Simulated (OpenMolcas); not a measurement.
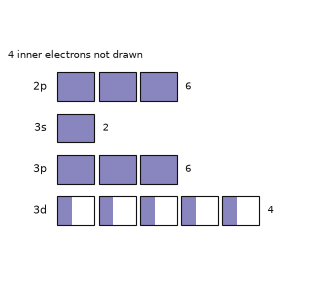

**Figure 1.** The outer shells of the leading configuration of the lowest level: a box for each of the 2l + 1 orbitals, shaded by the share of the shell that is filled, with the electron count at the right.

# Multiconfigurational calculation: Cr²⁺ (part 1 of 2)

Cr²⁺, among 6 point charges of −1 e at 1.78 Å, tetragonal octahedron (D4h), axial distortion 1.09, whose field is part of the energies. Computed at this level: state-averaged CASSCF, active space 4 electrons in the shell 3d, basis ANO-RCC-VDZP, DKH2 scalar Hamiltonian, spin-orbit coupling by RASSI with atomic mean-field integrals (OpenMolcas).

Input file:
```
&GATEWAY
Coord
1

Cr 0.0 0.0 0.0
Basis=ANO-RCC-VDZP
Group=XYZ
NoMove
AngMom=0.0 0.0 0.0
AMFI
XField
3 Angstrom 0
1.780000 0.000000 0.000000 -1.000000
0.000000 1.780000 0.000000 -1.000000
0.000000 0.000000 1.940200 -1.000000
&SEWARD
&RASSCF
FileOrb=start.orb
Symmetry=1
Spin=5
nActEl=4 0 0
Inactive=3 6
Ras2=5 0
CIRoot=5 5 1
SDav=5
CIMx=300
Iter=120 100
PrWF=0.3
OrbListing=Nothing
MaxOrb=0
>>> COPY $Project.JobIph JOB001
&RASSCF
FileOrb=start.orb
Symmetry=1
Spin=3
nActEl=4 0 0
Inactive=3 6
Ras2=5 0
CIRoot=45 45 1
SDav=45
CIMx=300
Iter=120 100
PrWF=0.3
OrbListing=Nothing
MaxOrb=0
>>> COPY $Project.JobIph JOB002
&RASSCF
FileOrb=start.orb
Symmetry=1
Spin=1
nActEl=4 0 0
Inactive=3 6
Ras2=5 0
CIRoot=50 50 1
SDav=50
CIMx=300
Iter=120 100
PrWF=0.3
OrbListing=Nothing
MaxOrb=0
>>> COPY $Project.JobIph JOB003
&RASSI
NrOfJobIphs=3 5 45 50
1 2 3 4 5
1 2 3 4 5 6 7 8 9 10 11 12 13 14 15 16 17 18 19 20 21 22 23 24 25 26 27
28 29 30 31 32 33 34 35 36 37 38 39 40 41 42 43 44 45
1 2 3 4 5 6 7 8 9 10 11 12 13 14 15 16 17 18 19 20 21 22 23 24 25 26 27
28 29 30 31 32 33 34 35 36 37 38 39 40 41 42 43 44 45 46 47 48 49 50
IphNames
JOB001
JOB002
JOB003
EJob
SpinOrbit
DIPRint=1.0
SOCoupling=1000.0
Subsets=2
Property=9
'ANGMOM' 1 'ANGMOM' 2 'ANGMOM' 3 'MLTPL  1' 1 'MLTPL  1' 2 'MLTPL  1' 3
'AMFI' 1 'AMFI' 2 'AMFI' 3
SOProperty=3
'ANGMOM' 1 'ANGMOM' 2 'ANGMOM' 3
```

The file start.orb holds starting orbitals from an earlier step. A driver script formed the levels outside the program, from RASSI's spin-orbit matrix and the active-space energies, averaged over the components of each term or state.

Command:
```bash
OMP_NUM_THREADS=1 MOLCAS_MEM=1689 MOLCAS_PROJECT=a pymolcas a.inp > a.log  # once for each step of the input, in one work folder
```

Log (extracts):
```
--- SEWARD ---
Basis set label: CR.ANO-RCC...5S4P2D1F.

      Electronic valence basis set:
      ------------------
      Associated Effective Charge  24.000000 au
      Associated Actual Charge     24.000000 au
      Nuclear Model: Point charge

      Shell  nPrim  nBasis  Cartesian Spherical Contaminant
         s      21       5        X
         p      15       4        X
         d      10       2                 X
         f       6       1                 X
                  Relativistic Douglas-Kroll-Hess integrals:
                    - DKH order of Hamiltonian: 2
                    - DKH order of Properties : 0
                  Atomic mean-field integrals
--- RASSCF ---
Wave function specifications:
      -----------------------------

      Number of closed shell electrons          18
      Number of electrons in active shells       4
      Max number of holes in RAS1 space          0
      Max nr of electrons in RAS3 space          0
      Number of inactive orbitals                9
      Number of active orbitals                  5
      Number of secondary orbitals              20
      Spin quantum number                      2.0
      State symmetry                             1
Orbital specifications:
      -----------------------

      Symmetry species                           1   2
                                                ag  au
      Frozen orbitals                            0   0
      Inactive orbitals                          3   6
      Active orbitals                            5   0
      RAS1 orbitals                              0   0
      RAS2 orbitals                              5   0
      RAS3 orbitals                              0   0
      Secondary orbitals                         7  13
      Deleted orbitals                           0   0
      Number of basis functions                 15  19
      Number of CSFs                             5
      Number of root(s) required                 5
      Iter CI   SX   CI       RASSCF       Energy    max ROT     max BLB   max BLB  Level Ln srch  Step   QN
          iter iter root      energy       change     param      element    value   shift minimum  type update
 Nr of preliminary CI iterations:   1
      Total energies have been shifted. Add                -1000.00 au
        1   1    6    0   -52.27614515    0.00E+00  -1.20E-01*   5  11 2 -1.71E-01*  0.38   0.00    SX    NO
        2   1    7    0   -52.33066151   -5.45E-02* -3.01E-02    6  12 2  1.33E-01*  0.55   0.00    SX    NO
        3   1    7    0   -52.33881503   -8.15E-03* -1.66E-02    5  11 2 -2.95E-02*  0.49   0.00    SX    NO
        4   1    6    0   -52.33983298   -1.02E-03* -4.76E-03    6  12 2  1.66E-02*  0.51   0.00    SX    NO
        5   1    6    0   -52.33999256   -1.60E-04*  2.22E-03    5  11 2 -4.77E-03*  0.50   0.78    QN   YES
        6   1    5    0   -52.34002068   -2.81E-05* -2.77E-03    6   9 1 -8.41E-04*  0.51   1.24    QN   YES
        7   1    5    0   -52.34002529   -4.61E-06* -1.40E-03    6   9 1 -4.35E-04*  0.51   1.51    LS   YES
        8   1    5    0   -52.34002588   -5.88E-07* -8.52E-04    6  12 2  4.93E-04*  0.51   1.00    QN   YES
        9   1    5    0   -52.34002658   -6.95E-07* -5.28E-04    8  15 1 -2.13E-04*  0.51   1.62    LS   YES
       10   1    5    0   -52.34002670   -1.20E-07* -1.12E-04    6  12 2 -1.69E-04*  0.51   1.00    QN   YES
       11   1    4    0   -52.34002674   -4.43E-08* -6.06E-05    6  12 2 -4.53E-05   0.51   1.51    QN   YES
       12   1    3    0   -52.34002675   -6.06E-09  -2.55E-06    6  12 2  5.91E-06   0.51   1.02    QN   YES
      Convergence after 12 iterations
       13   1    3    0   -52.34002675   -4.48E-11  -2.55E-06    6  12 2  2.27E-06   0.51   1.02    QN   YES
      Natural orbitals and occupation numbers for root  1
      sym 1:   1.000000   1.000000   1.000000   1.000000   0.000000
      Natural orbitals and occupation numbers for root  2
      sym 1:   1.000000   1.000000   0.000000   1.000000   1.000000
      Natural orbitals and occupation numbers for root  3
      sym 1:  -0.000000   1.000000   1.000000   1.000000   1.000000
::    RASSCF root number  1 Total energy:  -1052.36139464
::    RASSCF root number  2 Total energy:  -1052.34828617
::    RASSCF root number  3 Total energy:  -1052.33448872
::    RASSCF root number  4 Total energy:  -1052.32798211
::    RASSCF root number  5 Total energy:  -1052.32798211
--- RASSCF ---
Wave function specifications:
      -----------------------------

      Number of closed shell electrons          18
      Number of electrons in active shells       4
      Max number of holes in RAS1 space          0
      Max nr of electrons in RAS3 space          0
      Number of inactive orbitals                9
      Number of active orbitals                  5
      Number of secondary orbitals              20
      Spin quantum number                      1.0
      State symmetry                             1
Orbital specifications:
      -----------------------

      Symmetry species                           1   2
                                                ag  au
      Frozen orbitals                            0   0
      Inactive orbitals                          3   6
      Active orbitals                            5   0
      RAS1 orbitals                              0   0
      RAS2 orbitals                              5   0
      RAS3 orbitals                              0   0
      Secondary orbitals                         7  13
      Deleted orbitals                           0   0
      Number of basis functions                 15  19
      Number of CSFs                            45
      Number of root(s) required                45
      Iter CI   SX   CI       RASSCF       Energy    max ROT     max BLB   max BLB  Level Ln srch  Step   QN
          iter iter root      energy       change     param      element    value   shift minimum  type update
 Nr of preliminary CI iterations:   1
      Total energies have been shifted. Add                -1000.00 au
        1   1    5    0   -52.20494753    0.00E+00  -1.39E-02    8  15 1 -1.73E-02*  0.49   0.00    SX    NO
        2   1    6    0   -52.20617213   -1.22E-03*  1.81E-03    4  12 2 -1.82E-02*  0.47   0.00    SX    NO
        3   1    6    0   -52.20632586   -1.54E-04*  1.91E-03    5  12 1 -2.29E-03*  0.48   0.00    SX    NO
        4   1    6    0   -52.20634793   -2.21E-05* -8.36E-04    5  11 2 -2.47E-03*  0.47   0.00    SX    NO
        5   1    5    0   -52.20635179   -3.87E-06* -7.28E-04    4  12 2  4.38E-04*  0.48   0.89    QN   YES
        6   1    5    0   -52.20635285   -1.06E-06* -6.02E-04    6   9 1 -1.84E-04*  0.47   1.83    LS   YES
        7   1    5    0   -52.20635313   -2.74E-07* -4.86E-04    5  12 1  1.43E-04*  0.47   1.00    QN   YES
        8   1    5    0   -52.20635335   -2.22E-07* -4.89E-04    4   9 2 -8.14E-05   0.47   2.01    LS   YES
        9   1    4    0   -52.20635343   -7.46E-08* -2.27E-05    4  12 2  1.51E-04*  0.47   1.00    QN   YES
       10   1    4    0   -52.20635344   -1.66E-08* -4.07E-06    4   9 2 -2.02E-05   0.47   1.17    QN   YES
       11   1    3    0   -52.20635344   -3.98E-10  -3.53E-07    4   9 2 -9.28E-07   0.47   1.01    QN   YES
      Convergence after 11 iterations
       12   1    3    0   -52.20635344   -2.73E-12  -3.53E-07    5  11 2 -2.80E-07   0.47   1.01    QN   YES
      Natural orbitals and occupation numbers for root  1
      sym 1:   0.068066   1.860927   1.018353   0.973670   0.078983
      Natural orbitals and occupation numbers for root  2
      sym 1:   0.068066   1.860927   1.018353   0.973670   0.078983
      Natural orbitals and occupation numbers for root  3
      sym 1:   0.026150   1.717923   0.999468   0.999468   0.256989
::    RASSCF root number  1 Total energy:  -1052.28472779
::    RASSCF root number  2 Total energy:  -1052.28472779
::    RASSCF root number  3 Total energy:  -1052.28089043
::    RASSCF root number  4 Total energy:  -1052.26946943
::    RASSCF root number  5 Total energy:  -1052.26446043
::    RASSCF root number  6 Total energy:  -1052.26402757
::    RASSCF root number  7 Total energy:  -1052.26131765
::    RASSCF root number  8 Total energy:  -1052.26131765
::    RASSCF root number  9 Total energy:  -1052.26095428
::    RASSCF root number 10 Total energy:  -1052.26095428
::    RASSCF root number 11 Total energy:  -1052.25753370
::    RASSCF root number 12 Total energy:  -1052.25259598
::    RASSCF root number 13 Total energy:  -1052.24620708
::    RASSCF root number 14 Total energy:  -1052.24287444
::    RASSCF root number 15 Total energy:  -1052.23968444
::    RASSCF root number 16 Total energy:  -1052.23968444
::    RASSCF root number 17 Total energy:  -1052.23921691
::    RASSCF root number 18 Total energy:  -1052.23578870
::    RASSCF root number 19 Total energy:  -1052.23320688
::    RASSCF root number 20 Total energy:  -1052.23320688
::    RASSCF root number 21 Total energy:  -1052.23233646
::    RASSCF root number 22 Total energy:  -1052.23107411
::    RASSCF root number 23 Total energy:  -1052.23107411
::    RASSCF root number 24 Total energy:  -1052.22235647
::    RASSCF root number 25 Total energy:  -1052.21443785
::    RASSCF root number 26 Total energy:  -1052.21434700
::    RASSCF root number 27 Total energy:  -1052.21434700
::    RASSCF root number 28 Total energy:  -1052.21142375
::    RASSCF root number 29 Total energy:  -1052.20700002
::    RASSCF root number 30 Total energy:  -1052.20700002
--- RASSCF ---
Wave function specifications:
      -----------------------------

      Number of closed shell electrons          18
      Number of electrons in active shells       4
      Max number of holes in RAS1 space          0
      Max nr of electrons in RAS3 space          0
      Number of inactive orbitals                9
      Number of active orbitals                  5
      Number of secondary orbitals              20
      Spin quantum number                      0.0
      State symmetry                             1
Orbital specifications:
      -----------------------

      Symmetry species                           1   2
                                                ag  au
      Frozen orbitals                            0   0
      Inactive orbitals                          3   6
      Active orbitals                            5   0
      RAS1 orbitals                              0   0
      RAS2 orbitals                              5   0
      RAS3 orbitals                              0   0
      Secondary orbitals                         7  13
      Deleted orbitals                           0   0
      Number of basis functions                 15  19
      Number of CSFs                            50
      Number of root(s) required                50
      Iter CI   SX   CI       RASSCF       Energy    max ROT     max BLB   max BLB  Level Ln srch  Step   QN
          iter iter root      energy       change     param      element    value   shift minimum  type update
 Nr of preliminary CI iterations:   1
      Total energies have been shifted. Add                -1000.00 au
        1   1    5    0   -52.14021151    0.00E+00   5.46E-03    4  13 1 -6.95E-03*  0.47   0.00    SX    NO
        2   1    6    0   -52.14050634   -2.95E-04* -1.01E-03    4  12 2 -9.14E-03*  0.46   0.00    SX    NO
        3   1    6    0   -52.14054483   -3.85E-05*  1.02E-03    4  12 2  1.07E-03*  0.46   0.00    SX    NO
        4   1    5    0   -52.14055099   -6.16E-06* -6.52E-04    4  12 2 -1.30E-03*  0.46   0.00    SX    NO
        5   1    5    0   -52.14055236   -1.36E-06* -6.62E-04    4  12 2  2.79E-04*  0.46   0.94    QN   YES
        6   1    5    0   -52.14055289   -5.38E-07* -9.19E-04    4  12 2  1.88E-04*  0.46   2.39    LS   YES
        7   1    5    0   -52.14055317   -2.76E-07* -3.40E-04    4   9 2 -1.05E-04*  0.46   1.00    QN   YES
        8   1    5    0   -52.14055328   -1.15E-07* -2.75E-04    4   9 2 -7.52E-05   0.46   1.81    LS   YES
        9   1    4    0   -52.14055331   -2.87E-08* -1.42E-05    4  12 2  6.60E-05   0.46   1.00    QN   YES
       10   1    3    0   -52.14055331   -3.00E-09   9.52E-07    4   9 2 -5.19E-06   0.46   1.07    QN   YES
      Convergence after 10 iterations
       11   1    3    0   -52.14055332   -1.77E-11   9.52E-07    4   9 2 -5.12E-07   0.46   1.07    QN   YES
      Natural orbitals and occupation numbers for root  1
      sym 1:   0.161048   1.744713   0.966798   1.022870   0.104570
      Natural orbitals and occupation numbers for root  2
      sym 1:   0.161048   0.966798   1.744713   1.022870   0.104570
      Natural orbitals and occupation numbers for root  3
      sym 1:   0.219823   1.446663   0.724496   0.162355   1.446663
::    RASSCF root number  1 Total energy:  -1052.24149378
::    RASSCF root number  2 Total energy:  -1052.24149378
::    RASSCF root number  3 Total energy:  -1052.23984682
::    RASSCF root number  4 Total energy:  -1052.23678030
::    RASSCF root number  5 Total energy:  -1052.23601492
::    RASSCF root number  6 Total energy:  -1052.22340491
::    RASSCF root number  7 Total energy:  -1052.22272600
::    RASSCF root number  8 Total energy:  -1052.22272600
::    RASSCF root number  9 Total energy:  -1052.22100270
::    RASSCF root number 10 Total energy:  -1052.21724558
::    RASSCF root number 11 Total energy:  -1052.21687140
::    RASSCF root number 12 Total energy:  -1052.21517307
::    RASSCF root number 13 Total energy:  -1052.21517307
::    RASSCF root number 14 Total energy:  -1052.20060970
::    RASSCF root number 15 Total energy:  -1052.19872223
::    RASSCF root number 16 Total energy:  -1052.19678679
::    RASSCF root number 17 Total energy:  -1052.19678679
::    RASSCF root number 18 Total energy:  -1052.19642446
::    RASSCF root number 19 Total energy:  -1052.18946158
::    RASSCF root number 20 Total energy:  -1052.18197612
::    RASSCF root number 21 Total energy:  -1052.17774951
::    RASSCF root number 22 Total energy:  -1052.17575460
::    RASSCF root number 23 Total energy:  -1052.17220232
::    RASSCF root number 24 Total energy:  -1052.17220232
::    RASSCF root number 25 Total energy:  -1052.15929356
::    RASSCF root number 26 Total energy:  -1052.15882505
::    RASSCF root number 27 Total energy:  -1052.15882505
::    RASSCF root number 28 Total energy:  -1052.14839964
::    RASSCF root number 29 Total energy:  -1052.14822842
::    RASSCF root number 30 Total energy:  -1052.14822842
```

(Continued in part 2.) Outcome of the run: converged.

Cost: the OpenMolcas run behind this took 54 s of wall time on one thread (processor not recorded).
